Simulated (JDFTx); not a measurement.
## Band-structure run of Rh

The run: band-structure run of Rh (Fm-3m, 1 atom in the cell). Method and program: Kohn-Sham DFT of a periodic cell, PBE, spin-orbit coupling, PseudoDojo-FR-PBE-0.4-standard, no spin polarisation (JDFTx 1.7.0 (patched build)).

The structure derives from an entry of the Crystallography Open Database.

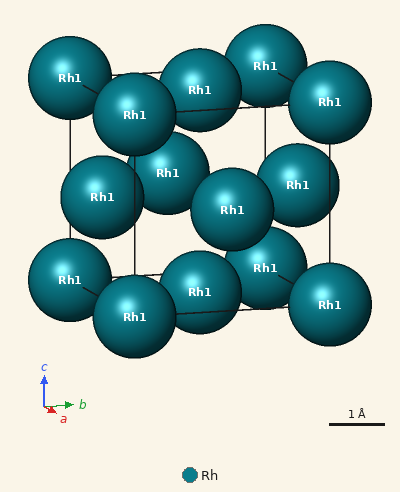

*The structure (spheres-only view of the cell 4 times as large as that of the calculation, set on its symmetry axes, seen slightly off an axis; atoms are numbered from 1 in the order of the input). An atom can appear more than once, as a periodic image.*

### Input file
```
include Rh.lattice
coords-type Lattice
include Rh.ionpos

ion-species pseudo/Rh.upf
elec-cutoff 45
elec-ex-corr gga-PBE
elec-smearing Fermi 0.0018374661
elec-n-bands 29
spintype spin-orbit
electronic-minimize nIterations 30 energyDiffThreshold 1e-06
davidson-band-ratio 1.3
forces-output-coords Cartesian
include path.kpoints
symmetries none
fix-electron-density run.$VAR

dump-name bands.$VAR
dump End Ecomponents EigStats BandEigs Kpoints Forces
```

### File Rh.lattice
```
lattice \
    0.0000000000     3.5864167256     3.5864167256 \
    3.5864167256     0.0000000000     3.5864167256 \
    3.5864167256     3.5864167256     0.0000000000
```

### File Rh.ionpos
```
ion Rh     0.0000000000     0.0000000000     0.0000000000 1
```

### File path.kpoints
```
kpoint +0.0000000000 +0.0000000000 +0.0000000000 0.020000000000
kpoint +0.0714285714 +0.0000000000 +0.0714285714 0.020000000000
kpoint +0.1428571429 +0.0000000000 +0.1428571429 0.020000000000
kpoint +0.2142857143 +0.0000000000 +0.2142857143 0.020000000000
kpoint +0.2857142857 +0.0000000000 +0.2857142857 0.020000000000
kpoint +0.3571428571 +0.0000000000 +0.3571428571 0.020000000000
kpoint +0.4285714286 +0.0000000000 +0.4285714286 0.020000000000
kpoint +0.5000000000 +0.0000000000 +0.5000000000 0.020000000000
kpoint +0.5000000000 +0.0833333333 +0.5833333333 0.020000000000
kpoint +0.5000000000 +0.1666666667 +0.6666666667 0.020000000000
kpoint +0.5000000000 +0.2500000000 +0.7500000000 0.020000000000
kpoint +0.4375000000 +0.3125000000 +0.7500000000 0.020000000000
kpoint +0.3750000000 +0.3750000000 +0.7500000000 0.020000000000
kpoint +0.3281250000 +0.3281250000 +0.6562500000 0.020000000000
kpoint +0.2812500000 +0.2812500000 +0.5625000000 0.020000000000
kpoint +0.2343750000 +0.2343750000 +0.4687500000 0.020000000000
kpoint +0.1875000000 +0.1875000000 +0.3750000000 0.020000000000
kpoint +0.1406250000 +0.1406250000 +0.2812500000 0.020000000000
kpoint +0.0937500000 +0.0937500000 +0.1875000000 0.020000000000
kpoint +0.0468750000 +0.0468750000 +0.0937500000 0.020000000000
kpoint +0.0000000000 +0.0000000000 +0.0000000000 0.020000000000
kpoint +0.0833333333 +0.0833333333 +0.0833333333 0.020000000000
kpoint +0.1666666667 +0.1666666667 +0.1666666667 0.020000000000
kpoint +0.2500000000 +0.2500000000 +0.2500000000 0.020000000000
kpoint +0.3333333333 +0.3333333333 +0.3333333333 0.020000000000
kpoint +0.4166666667 +0.4166666667 +0.4166666667 0.020000000000
kpoint +0.5000000000 +0.5000000000 +0.5000000000 0.020000000000
kpoint +0.5250000000 +0.4500000000 +0.5250000000 0.020000000000
kpoint +0.5500000000 +0.4000000000 +0.5500000000 0.020000000000
kpoint +0.5750000000 +0.3500000000 +0.5750000000 0.020000000000
kpoint +0.6000000000 +0.3000000000 +0.6000000000 0.020000000000
kpoint +0.6250000000 +0.2500000000 +0.6250000000 0.020000000000
kpoint +0.5625000000 +0.2500000000 +0.6875000000 0.020000000000
kpoint +0.5000000000 +0.2500000000 +0.7500000000 0.020000000000
kpoint +0.5000000000 +0.2916666667 +0.7083333333 0.020000000000
kpoint +0.5000000000 +0.3333333333 +0.6666666667 0.020000000000
kpoint +0.5000000000 +0.3750000000 +0.6250000000 0.020000000000
kpoint +0.5000000000 +0.4166666667 +0.5833333333 0.020000000000
kpoint +0.5000000000 +0.4583333333 +0.5416666667 0.020000000000
kpoint +0.5000000000 +0.5000000000 +0.5000000000 0.020000000000
kpoint +0.4791666667 +0.4791666667 +0.5416666667 0.020000000000
kpoint +0.4583333333 +0.4583333333 +0.5833333333 0.020000000000
kpoint +0.4375000000 +0.4375000000 +0.6250000000 0.020000000000
kpoint +0.4166666667 +0.4166666667 +0.6666666667 0.020000000000
kpoint +0.3958333333 +0.3958333333 +0.7083333333 0.020000000000
kpoint +0.3750000000 +0.3750000000 +0.7500000000 0.020000000000
kpoint +0.6250000000 +0.2500000000 +0.6250000000 0.020000000000
kpoint +0.5833333333 +0.1666666667 +0.5833333333 0.020000000000
kpoint +0.5416666667 +0.0833333333 +0.5416666667 0.020000000000
kpoint +0.5000000000 +0.0000000000 +0.5000000000 0.020000000000
```

Launched with:
```bash
jdftx -c 1 -i bands.in -o bands.out
```

### The program's output
```
*************** JDFTx 1.7.0 (patched build) ***************

Input parsed successfully to the following command list (including defaults):
[... the input with its defaults ...]

---------- Initializing the Grid ----------
R =
[            0      3.58642      3.58642  ]
[      3.58642            0      3.58642  ]
[      3.58642      3.58642            0  ]
unit cell volume = 92.2597
G =
[   -0.87597    0.87597    0.87597  ]
[    0.87597   -0.87597    0.87597  ]
[    0.87597    0.87597   -0.87597  ]
Minimum fftbox size, Smin = [  32  32  32  ]
Chosen fftbox size, S = [  32  32  32  ]

---------- Exchange Correlation functional ----------
Initalized PBE GGA exchange.
Initalized PBE GGA correlation.

---------- Setting up pseudopotentials ----------
Width of ionic core gaussian charges (only for fluid interactions / plotting) set to 0

Reading pseudopotential file 'pseudo/Rh.upf':
  'Rh' pseudopotential, 'PBE' functional
  Generated using ONCVPSP code by D. R. Hamann
  17 valence electrons, 6 orbitals, 10 projectors, 1001 radial grid points, with lMax = 2
    4S    l: 0   occupation:  2.0   eigenvalue: -3.029954
    4P    l: 1   occupation:  4.0   eigenvalue: -1.807304
    4P    l: 1   occupation:  2.0   eigenvalue: -1.950474
    4D    l: 2   occupation:  4.8   eigenvalue: -0.212666
    4D    l: 2   occupation:  3.2   eigenvalue: -0.227059
    5S    l: 0   occupation:  1.0   eigenvalue: -0.158057
  Core radius for overlap checks: 1.34 bohrs.

Initialized 1 species with 1 total atoms.

Folded 50 k-points by 1x1x1 to 50 k-points.

---------- Setting up k-points, bands, fillings ----------
No reducable k-points.
Computing the number of bands and number of electrons
Calculating initial fillings.
nElectrons:  17.000000   nBands: 29   nStates: 50

----- Setting up reduced wavefunction bases (one per k-point) -----
average nbasis = 1333.980 , ideal nbasis = 1330.225

---------- Setting up ewald sum ----------
Optimum gaussian width for ewald sums = 1.828365 bohr.
Real space sum over 2197 unit cells with max indices [  6  6  6  ]
Reciprocal space sum over 2197 terms with max indices [  6  6  6  ]

---------- Allocating electronic variables ----------
Reading n from file 'run.n' ... done
Initializing wave functions:  linear combination of atomic orbitals
Note: number of bands (29) exceeds available atomic orbitals (20)

----------- Band structure minimization -------------
Minimization will be done independently for each quantum number.

---- Minimization of quantum number:     0  [ +0.0000000 +0.0000000 +0.0000000 ]  0.020000000 ----
BandDavidson: Iter:   0  Eband: +0.354668055326084
BandDavidson: Iter:   1  Eband: +0.294728222910624  dEband: -5.993983e-02
BandDavidson: Iter:   2  Eband: +0.279872174785871  dEband: -1.485605e-02
BandDavidson: Iter:   3  Eband: +0.277196271993778  dEband: -2.675903e-03
[... 613 lines of inner loops ...]
BandDavidson: Iter:   6  Eband: +0.263276652137394  dEband: -1.394730e-06
BandDavidson: Iter:   7  Eband: +0.263276264335249  dEband: -3.878021e-07
BandDavidson: Converged (dEband<1.000000e-06)
	FillingsUpdate:  mu: +0.849816964  nElectrons: 17.000000
WARNING: these k-points are no uniform mesh, so that mu and the fillings of partly filled bands are only those of these points: take mu from the calculation that made the density or potential.

Dumping 'bands.eigStats' ...
	eMin: -2.059789 at state 20 ( [ +0.000000 +0.000000 +0.000000 ] spin 0 )
	HOMO: +0.849674 at state 5 ( [ +0.357143 +0.000000 +0.357143 ] spin 0 )
	mu  : +0.849817
	LUMO: +0.849863 at state 30 ( [ -0.400000 +0.300000 -0.400000 ] spin 0 )
	eMax: +1.928983 at state 46 ( [ -0.375000 +0.250000 -0.375000 ] spin 0 )
	HOMO-LUMO gap: +0.000189
	Optical gap  : +0.000388 at state 5 ( [ +0.357143 +0.000000 +0.357143 ] spin 0 )
Done!
```

### Results in brief

| quantity | value |
| --- | --- |
| outcome | converged |
| space group (tolerance 0.01 Å) | Fm-3m (225) |
| electrons treated | 17 |
| gap on the band path | 0.00 eV |
| hardware | 1 thread of Arm Neoverse V1, 24 GiB of memory available, shared host |
| wall time | 26 s |
| peak memory | 0.11 GiB |
